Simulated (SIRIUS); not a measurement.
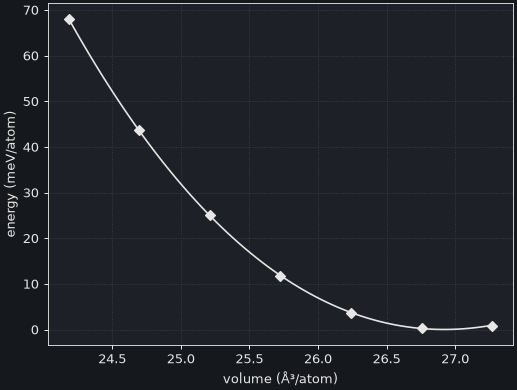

The picture above shows the energy against volume for SnSe₂, space group P-3m1 (No. 164).

The given structure:
```
CELL_PARAMETERS angstrom
3.81100 0.00000 0.00000
-1.90550 3.30042 0.00000
0.00000 0.00000 6.13600
ATOMIC_POSITIONS crystal
Sn 0.00000 0.00000 0.00000
Se 0.66667 0.33333 0.75100
Se 0.33333 0.66667 0.24900
```

How it was computed, with SIRIUS 7.12.0: all-electron LAPW DFT, no spin polarisation; energies at scaled volumes of the given cell, shape and fractions fixed, counted from the fit's minimum, third-order Birch-Murnaghan fit. Level: PBE with D4.

- k mesh: 5×5×3
- occupations: Fermi–Dirac
- smearing width: 0.05 eV
- potentials: all electron FP LAPW
- program settings: basis apw+lo standard, gk cutoff 3.56 1/bohr, pw cutoff 20 1/bohr

Q: What equilibrium volume and bulk modulus follow from the curve?

A: A third-order Birch–Murnaghan fit gives V0 = 26.92 Å³/atom, B0 = 66.9 GPa and B′ = 3.5.

Limits of the calculation: shape and atomic fractions are frozen while scaling, which makes layered, chain and framework solids too stiff.

Run time: the PBE+D4 equation of state behind this (3 atoms in its input) took 13 min of wall time on one thread of Intel Xeon Platinum 8259CL (Skylake/Cascade Lake). The host was shared, so the time is rough.
